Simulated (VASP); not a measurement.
# CdS: dielectric calculation

The run: dielectric calculation of CdS (Fm-3m, 2 atoms in the cell). Method and program: Kohn-Sham DFT of a periodic cell, PBEsol, VASP PAW PBE potentials, recommended, no spin polarisation (VASP 6.6.1).

The structure derives from a Materials Project entry. It belongs to a series of runs on one base structure; here: grid = ENCUT=350 k=8x8x8 EDIFF=1e-08 PREC=Accurate LREAL=False SIGMA=0.01.

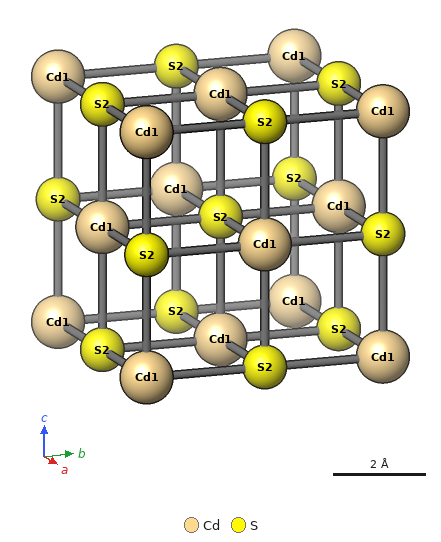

*The input geometry (ball-and-stick view of the cell 4 times as large as that of the calculation, set on its symmetry axes, seen slightly off an axis; atoms are numbered from 1 in the order of the input).*

INCAR
```
PREC = Accurate
ENCUT = 350
EDIFF = 1E-8
ISMEAR = 0
SIGMA = 0.01
LREAL = F
LASPH = T
NELM = 100
ALGO = Normal
ISIF = 2
LWAVE = F
LCHARG = F
GGA = PS
LEPSILON = T
```

KPOINTS
```
regular mesh
0
Gamma
  8 8 8
```

POSCAR
```
CdS
1.0
    0.0000000000      2.7532440000      2.7532440000
    2.7532440000      0.0000000000      2.7532440000
    2.7532440000      2.7532440000      0.0000000000
Cd S
1 1
Direct
    0.0000000000      0.0000000000      0.0000000000
    0.5000000000      0.5000000000      0.5000000000
```

Launched with:
```bash
cat potpaw_PBE.64/Cd/POTCAR potpaw_PBE.64/S/POTCAR > POTCAR
mpirun -np 1 vasp_std > vasp.out
```

OSZICAR
```
N       E                     dE             d eps       ncg     rms          rms(c)
DAV:   1     0.738722847353E+02    0.73872E+02   -0.75872E+03   826   0.941E+02
DAV:   2    -0.436416881105E+01   -0.78236E+02   -0.74755E+02   924   0.247E+02
DAV:   3    -0.713545027105E+01   -0.27713E+01   -0.27672E+01   839   0.472E+01
DAV:   4    -0.715180862710E+01   -0.16358E-01   -0.16357E-01   884   0.361E+00
DAV:   5    -0.715198054755E+01   -0.17192E-03   -0.17192E-03   834   0.356E-01    0.699E+00
DAV:   6    -0.664521334715E+01    0.50677E+00   -0.10346E+00   936   0.144E+01    0.593E+00
DAV:   7    -0.662056308768E+01    0.24650E-01   -0.15770E-01   814   0.336E+00    0.307E+00
DAV:   8    -0.661655879067E+01    0.40043E-02   -0.17654E-02   789   0.195E+00    0.215E-01
DAV:   9    -0.661618799959E+01    0.37079E-03   -0.22505E-03   884   0.741E-01    0.526E-02
DAV:  10    -0.661619323634E+01   -0.52367E-05   -0.20342E-04   804   0.185E-01    0.557E-02
[... 88 further cycles ...]
RMM:   3    -0.107190943678E+01    0.34705E-01   -0.48189E-02  2160   0.109E+00    0.855E-01
RMM:   4    -0.109032210449E+01   -0.18413E-01   -0.24801E-02  2330   0.820E-01    0.265E-01
RMM:   5    -0.110818309493E+01   -0.17861E-01   -0.99332E-04  2353   0.243E-01    0.444E-02
RMM:   6    -0.110821193051E+01   -0.28836E-04   -0.59532E-05  2201   0.440E-02    0.205E-02
RMM:   7    -0.110891238332E+01   -0.70045E-03   -0.38389E-06  2457   0.150E-02    0.262E-03
RMM:   8    -0.110896532488E+01   -0.52942E-04   -0.18045E-06  2329   0.350E-03    0.830E-04
RMM:   9    -0.110896908158E+01   -0.37567E-05   -0.96027E-06  2333   0.113E-03    0.176E-04
RMM:  10    -0.110896968280E+01   -0.60122E-06   -0.24441E-06  2158   0.217E-04    0.326E-05
RMM:  11    -0.110896999138E+01   -0.30858E-06   -0.43154E-07  1246   0.628E-05    0.169E-05
RMM:  12    -0.110896968982E+01    0.30157E-06   -0.10910E-11   651   0.374E-05    0.217E-06
```

Parts of OUTCAR
```
PREC = Accurate
   ENCUT = 350
   EDIFF = 1E-8
   ISMEAR = 0
   LREAL = F
   LASPH = T
   NELM = 100
   ISIF = 2
   GGA = PS
   LEPSILON = T

 Found     29 irreducible k-points:

 Following reciprocal coordinates:
            Coordinates               Weight
  0.000000  0.000000  0.000000      1.000000
  0.125000  0.000000  0.000000      8.000000
  0.250000  0.000000  0.000000      8.000000
  0.375000  0.000000  0.000000      8.000000
  0.500000  0.000000  0.000000      4.000000
  0.125000  0.125000  0.000000      6.000000
   k-points           NKPTS =     29   k-points in BZ     NKDIM =     29   number of bands    NBANDS=     13
   number of dos      NEDOS =    301   number of ions     NIONS =      2
   total plane-waves  NPLWV =  13824
   dimension x,y,z NGX =    24 NGY =   24 NGZ =   24
   dimension x,y,z NGXF=    48 NGYF=   48 NGZF=   48
   ions per type =               1   1
   NGX,Y,Z   is equivalent  to a cutoff of  10.25, 10.25, 10.25 a.u.
   NGXF,Y,Z  is equivalent  to a cutoff of  20.49, 20.49, 20.49 a.u.
 SYSTEM =  unknown system
   PREC   = accura    normal or accurate (medium, high low for compatibility)
   ISTART =      0    job   : 0-new  1-cont  2-samecut
   ICHARG =      2    charge: 1-file 2-atom 10-const
   ISPIN  =      1    spin polarized calculation?
   LNONCOLLINEAR =      F non collinear calculations
   LSORBIT =      F    spin-orbit coupling
   LASPH  =      T    aspherical Exc in radial PAW
   ENCUT  =  350.0 eV  25.72 Ry    5.07 a.u.   5.94  5.94  5.94*2*pi/ulx,y,z
   NELM   =    100;   NELMIN=  2; NELMDL= -5     # of ELM steps
   EDIFF  = 0.1E-07   stopping-criterion for ELM
   LREAL  =      F    real-space projection
   EDIFFG = 0.1E-06   stopping-criterion for IOM
   NSW    =      0    number of steps for IOM
   IBRION =     -1    ionic relax: 0-MD 1-quasi-New 2-CG
   NFREE  =      0    steps in history (QN), initial steepest desc. (CG)
   ISIF   =      2    stress and relaxation
   ISYM   =      2    0-nonsym 1-usesym 2-fastsym
   POTIM  = 0.5000    time-step for ionic-motion
   TEBEG  =    0.0;   TEEND  =   0.0 temperature during run
   PSTRESS=    0.0 pullay stress
   NELECT =      18.0000    total number of electrons
   NUPDOWN=      -1.0000    fix difference up-down
   EMIN   =  10.00;   EMAX   =-10.00  energy-range for DOS
   EFERMI =   0.00;   METHOD = LEGACY
   ISMEAR =     0;   SIGMA  =   0.01  broadening in eV -4-tet -1-fermi 0-gaus
   EFERMI_NEDOS =   21; number of points for ismear=-14 and -15
   IALGO  =     38    algorithm
   IMIX   =      4    mixing-type and parameters
     AMIX     =   0.40;   BMIX     =  1.00
     AMIX_MAG =   1.60;   BMIX_MAG =  1.00
  volume/ion in A,a.u.               =      20.87       140.84
  Fermi-wavevector in a.u.,A,eV,Ry     =   1.236833  2.337275 20.813583  1.529755
  Thomas-Fermi vector in A             =   2.371425
   LORBIT       =      0    0 simple, 1 ext, 2 COOP (PROOUT), +10 PAW based schemes
   GGA     = PS    functional components
   LHFCALC =     F    Hartree Fock is set to
   AEXX    =    0.0000 exact exchange contribution
   IVDW    =     0    specifies the selected vdW correction
   LEPSILON=     T    determine dielectric tensor
   LRPA    =     F    only Hartree local field effects (RPA)
 non-spin polarized calculation
 Gauss-broadening in eV      SIGMA  =   0.01
  energy-cutoff  :      350.00
  volume of cell :       41.74
 maximum number of plane-waves:       636
   NGX = 11   NGY = 11   NGZ = 11

--------------------------------------- Ionic step        1  -------------------------------------------

 number of electron      18.0000013 magnetization

 E-fermi :   2.6668     XC(G=0): -10.5089     alpha+bet : -8.4273

 val. band max:        2.6202279493   @ k =   0.5000   0.0000   0.0000
 cond. band min:       2.7453266410   @ k =   0.5000   0.5000   0.0000
 fundamental gap:      0.1250986917
 Fermi energy:         2.6668020926

 k-point     1 :       0.0000    0.0000    0.0000
  band No.  band energies     occupation
      1     -10.0660      2.00000
      2      -4.9267      2.00000
      3      -4.9267      2.00000
      4      -4.9243      2.00000
      5      -4.9243      2.00000
      6      -4.9243      2.00000
      7       1.9080      2.00000
      8       1.9080      2.00000
      9       1.9080      2.00000
     10       3.3186      0.00000
     11      11.7686      0.00000
     12      11.7686      0.00000
     13      11.7686      0.00000

 k-point     2 :       0.1250    0.0000    0.0000
  band No.  band energies     occupation
      1      -9.9348      2.00000
      2      -4.9720      2.00000
      3      -4.9720      2.00000
      4      -4.9387      2.00000
      5      -4.8964      2.00000
      6      -4.8964      2.00000
      7       0.7160      2.00000
      8       2.0010      2.00000
      9       2.0010      2.00000
     10       4.4989      0.00000
     11      10.5226      0.00000
     12      11.4110      0.00000
     13      11.4110      0.00000

 k-point     3 :       0.2500    0.0000    0.0000
  band No.  band energies     occupation
      1      -9.5831      2.00000
      2      -5.0776      2.00000
      3      -5.0776      2.00000
      4      -4.9933      2.00000
      5      -4.8264      2.00000
      6      -4.8264      2.00000
      7      -0.7614      2.00000
      8       2.2378      2.00000
      9       2.2378      2.00000
     10       5.7624      0.00000
     11       9.3140      0.00000
     12       9.9753      0.00000
     13       9.9753      0.00000

 k-point     4 :       0.3750    0.0000    0.0000
  band No.  band energies     occupation
      1      -9.1613      2.00000
      2      -5.1790      2.00000
      3      -5.1790      2.00000
      4      -5.1006      2.00000
      5      -4.7552      2.00000
      6      -4.7552      2.00000
      7      -1.8189      2.00000
      8       2.5003      2.00000
      9       2.5003      2.00000
     10       6.0775      0.00000
     11       8.8452      0.00000
     12       8.8452      0.00000
     13       9.1037      0.00000

 k-point     5 :       0.5000    0.0000    0.0000
  band No.  band energies     occupation
      1      -8.9553      2.00000
      2      -5.2197      2.00000
      3      -5.2197      2.00000
      4      -5.1758      2.00000
      5      -4.7252      2.00000
      6      -4.7252      2.00000
      7      -2.2001      2.00000
      8       2.6202      2.00000
      9       2.6202      2.00000
     10       5.9890      0.00000
     11       8.4274      0.00000
     12       8.4274      0.00000
     13       9.2071      0.00000

 k-point     6 :       0.1250    0.1250    0.0000
  band No.  band energies     occupation
      1      -9.8975      2.00000
      2      -5.0203      2.00000
      3      -4.9468      2.00000
      4      -4.9113      2.00000
      5      -4.8962      2.00000
      6      -4.8962      2.00000
      7       0.8637      2.00000
      8       1.7264      2.00000
      9       1.7264      2.00000
     10       4.9138      0.00000
     11      10.4616      0.00000
     12      10.6706      0.00000
     13      11.4847      0.00000

 [... further k-points ...]

  FORCE on cell =-STRESS in cart. coord.  units (eV):
  Direction    XX          YY          ZZ          XY          YZ          ZX
  --------------------------------------------------------------------------------------
  -------------------------------------------------------------------------------------
  Total       -1.1565612     -1.1565612     -1.1565612     -0.0000000      0.0000000      0.0000000
  in kB      -44.3930610    -44.3930610    -44.3930610     -0.0000000      0.0000000      0.0000000
  external PRESSURE =     -44.3930610 kB  Pullay stress =       0.0000000 kB

 VOLUME and BASIS-vectors are now :
 -----------------------------------------------------------------------------
  energy-cutoff  :      350.00
  volume of cell :       41.74
      direct lattice vectors                 reciprocal lattice vectors
     0.000000000  2.753244000  2.753244000    -0.181603955  0.181603955  0.181603955
     2.753244000  0.000000000  2.753244000     0.181603955 -0.181603955  0.181603955
     2.753244000  2.753244000  0.000000000     0.181603955  0.181603955 -0.181603955

 POSITION                                       TOTAL-FORCE (eV/Angst)
 -----------------------------------------------------------------------------------
      0.00000      0.00000      0.00000         0.000000      0.000000      0.000000
      2.75324      2.75324      2.75324         0.000000      0.000000     -0.000000
 -----------------------------------------------------------------------------------
    total drift:                                0.000000     -0.000000     -0.000000

  FREE ENERGIE OF THE ION-ELECTRON SYSTEM (eV)
  ---------------------------------------------------
  free  energy   TOTEN  =        -6.6162027839 eV

  energy  without entropy=       -6.6162027839  energy(sigma->0) =       -6.61620278

 HEAD OF MICROSCOPIC STATIC DIELECTRIC TENSOR (INDEPENDENT PARTICLE, excluding Hartree and local field effects)
 ------------------------------------------------------
          10.597476     0.000000    -0.000000
           0.000000    10.597476    -0.000000
           0.000000     0.000000    10.597476
 ------------------------------------------------------

 Free energy of the ion-electron system (eV)
  ---------------------------------------------------
  ---------------------------------------------------
  free energy    TOTEN  =        -1.10896982 eV

  energy without entropy =       -1.10896982

------------------------ aborting loop because EDIFF is reached ----------------------------------------

--------------------------------------- Ionic step        2  -------------------------------------------

------------------------ aborting loop because EDIFF is reached ----------------------------------------

--------------------------------------- Ionic step        3  -------------------------------------------

 Free energy of the ion-electron system (eV)
  ---------------------------------------------------
  ---------------------------------------------------
  free energy    TOTEN  =        -1.10896969 eV

  energy without entropy =       -1.10896969

------------------------ aborting loop because EDIFF is reached ----------------------------------------

 PIEZOELECTRIC TENSOR FIELD DIRECTION 3  (e Angst)
 -----------------------------------------------------------------------------
     0.00031  0.00000  0.00000           ( -0.00000  0.00000  0.00000)
     0.00000  0.00031 -0.00000           (  0.00000 -0.00000  0.00000)
     0.00000 -0.00000 -0.00303           (  0.00000  0.00000  0.00002)

 PIEZOELECTRIC TENSOR FIELD DIRECTION 3  (C/m^2)
 -----------------------------------------------------------------------------
     0.00012  0.00000  0.00000
     0.00000  0.00012 -0.00000
     0.00000 -0.00000 -0.00116

 MACROSCOPIC STATIC DIELECTRIC TENSOR (including local field effects in DFT)
 ------------------------------------------------------
          10.161274     0.000000    -0.000000
          -0.000000    10.161274     0.000000
          -0.000000     0.000000    10.161274
 ------------------------------------------------------

 PIEZOELECTRIC TENSOR (including local field effects)  for field in x, y, z        (e  Angst)
          XX          YY          ZZ          XY          YZ          ZX
  --------------------------------------------------------------------------------
  x     0.00000     0.00000     0.00000     0.00000     0.00000     0.00000
  y     0.00000     0.00000     0.00000     0.00000     0.00000     0.00000
  z     0.00000     0.00000     0.00000     0.00000     0.00000     0.00000

 PIEZOELECTRIC TENSOR (including local field effects)  for field in x, y, z        (C/m^2)
          XX          YY          ZZ          XY          YZ          ZX
  --------------------------------------------------------------------------------
  x     0.00000     0.00000     0.00000     0.00000     0.00000     0.00000
  y     0.00000     0.00000     0.00000     0.00000     0.00000     0.00000
  z     0.00000     0.00000     0.00000     0.00000     0.00000     0.00000

 BORN EFFECTIVE CHARGES (including local field effects) (in |e|, cummulative output)
 ---------------------------------------------------------------------------------
 ion    1
    1     3.05145    -0.00000     0.00000
    2     0.00000     3.05145     0.00000
    3     0.00000     0.00000     3.05145
 ion    2
    1    -3.05145     0.00000     0.00000
    2    -0.00000    -3.05145     0.00000
    3     0.00000     0.00000    -3.05145
```

CONTCAR
```
CdS
   1.00000000000000
     0.0000000000000000    2.7532440000000000    2.7532440000000000
     2.7532440000000000    0.0000000000000000    2.7532440000000000
     2.7532440000000000    2.7532440000000000    0.0000000000000000
  Cd              S
     1     1
Direct
     0.0000000000000000    0.0000000000000000    0.0000000000000000
     0.5000000000000000    0.5000000000000000    0.5000000000000000

  0.00000000E+00  0.00000000E+00  0.00000000E+00
  0.00000000E+00  0.00000000E+00  0.00000000E+00
```

Results in brief

| quantity | value |
| --- | --- |
| outcome | converged |
| space group (tolerance 0.01 Å) | Fm-3m (225) |
| electrons treated | 18 |
| Fermi energy of the self-consistent step | 2.667 eV |
| gap on the k-point mesh | 0.13 eV |
| ε∞ (xx, yy, zz) | 10.16, 10.16, 10.16 |
| hardware | 1 thread of AMD EPYC (Zen 5), 64 GiB of memory available, shared host |
| wall time | 58 s |
| peak memory | 0.15 GiB |

Settings chosen away from the usual ones: grid = ENCUT=350 k=8x8x8 EDIFF=1e-08 PREC=Accurate LREAL=False SIGMA=0.01. The settings depart from the standard set-up of this series, which can bear on the numbers.
